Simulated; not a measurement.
# Vibrational spectrum of crystalline WSi₂

WSi₂ in the tetragonal space group I4/mmm, with a = 3.229 Å and c = 7.869 Å. The phonons were computed with PBE from force constants that density-functional perturbation theory gave on 6 × 6 × 6 wavevectors, at the computed lattice constants. Acoustic and optical branches have colours of their own. Dots mark the points of the path between which the lines are smooth curves.

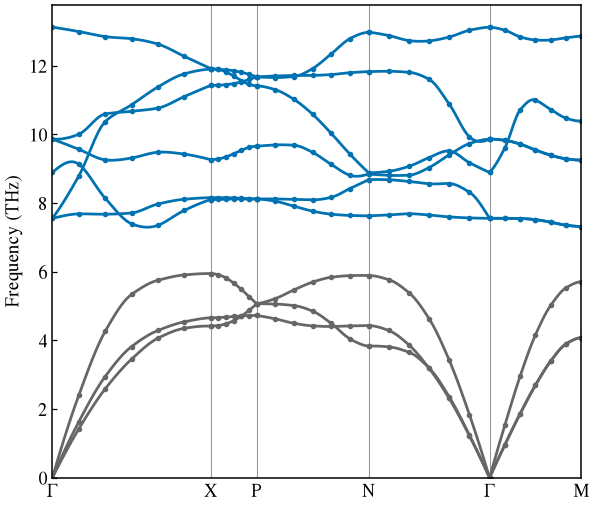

The primitive cell holds three atoms, which makes nine branches: three acoustic ones and six optical ones. The top of the dispersion is 13.13 THz, reached at Γ. Between 5.95 and 7.32 THz there are no modes; this gap parts the acoustic from the optical branches on these lines. Along Γ–M, for example, the two lowest branches coincide: they are the transverse acoustic pair, which reaches 4.08 THz at M.

Cost of the run (DFPT phonons and electron-phonon coupling, PBE, Si2W, 3 atoms, k-mesh 18×18×18, cutoff 420 eV, q-mesh 6×6×6, dense mesh 24×24×24): 6 min of wall time on 1 × NVIDIA GB200 (shared by up to 2 runs) with 16 threads of Arm Neoverse V2, shared host.
